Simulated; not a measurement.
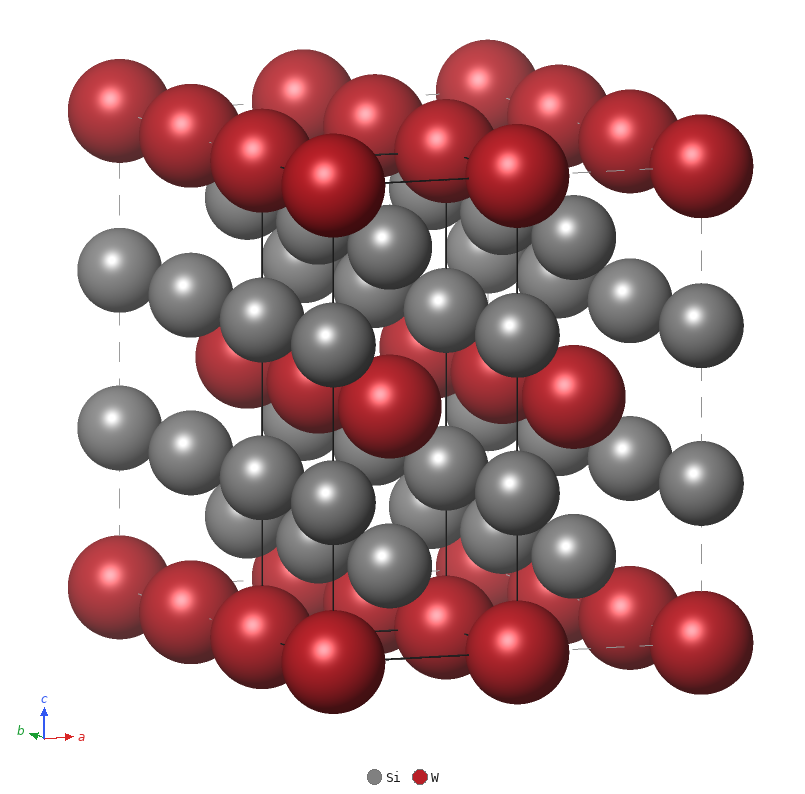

View slightly off an axis, drawn as a spheres-only model. A block of 2×3×1 cells is shown, with one conventional unit cell in solid outline. Cell: a = 3.175 Å, b = 3.175 Å, c = 7.740 Å, α = 90.00°, β = 90.00°, γ = 90.00°.

The material is Si2W. It is body-centred tetragonal, space group I4/mmm (No. 139). In the cell are 4 Si, 2 W, which makes 2 formula units.

Provenance: a structure as deposited in the Crystallography Open Database. Earlier steps of the study may have refined or changed the cell and positions. It was the input of a calculation with the program.

At this level of theory the cell isn't at rest (compressed, at 12 GPa), so its distances can differ from those at equilibrium, the more so the softer the solid.

Timing: the PBE single point with spin-orbit coupling behind this (3 atoms in its input) took 2 min of wall time on 4 threads of Arm Neoverse V1, with a peak memory of 0.88 GiB. The host was shared, and the program was a development build.
